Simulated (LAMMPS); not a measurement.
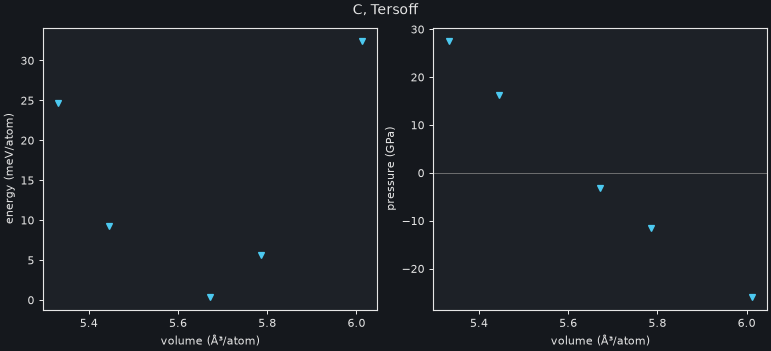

Plotted: energy and pressure against volume for C, space group P6_3/mmc (No. 194).

Cell as given: a = 2.522 Å, b = 2.522 Å, c = 12.356 Å, α = 90.00°, β = 90.00°, γ = 120.00°; 12 atoms.

Calculation (LAMMPS 22 Jul 2025 update 4): interatomic potential or force field; energies at scaled volumes of the given cell, shape and fractions fixed unless a setting frees them, counted from the fit's minimum, third-order Birch-Murnaghan fit.

method Tersoff; potentials SiC.tersoff.zbl.

The points at volume 5.5586 Å³/atom and 5.8989 Å³/atom are left out of the plot. What values does the calculation give there?

```json
{"volume (Å³/atom)": "5.5586", "energy (meV/atom)": "1.37", "pressure (GPa)": "6.07"}
{"volume (Å³/atom)": "5.8989", "energy (meV/atom)": "16.53", "pressure (GPa)": "-19.07"}
```

Limits of the calculation: shape and atomic fractions are frozen while scaling, which makes layered, chain and framework solids too stiff.

The LAMMPS run behind this took 0.09 s on one thread of Arm Neoverse V2. Command: `lmp -in in.lammps -log none -nocite`. The host was shared with other jobs.
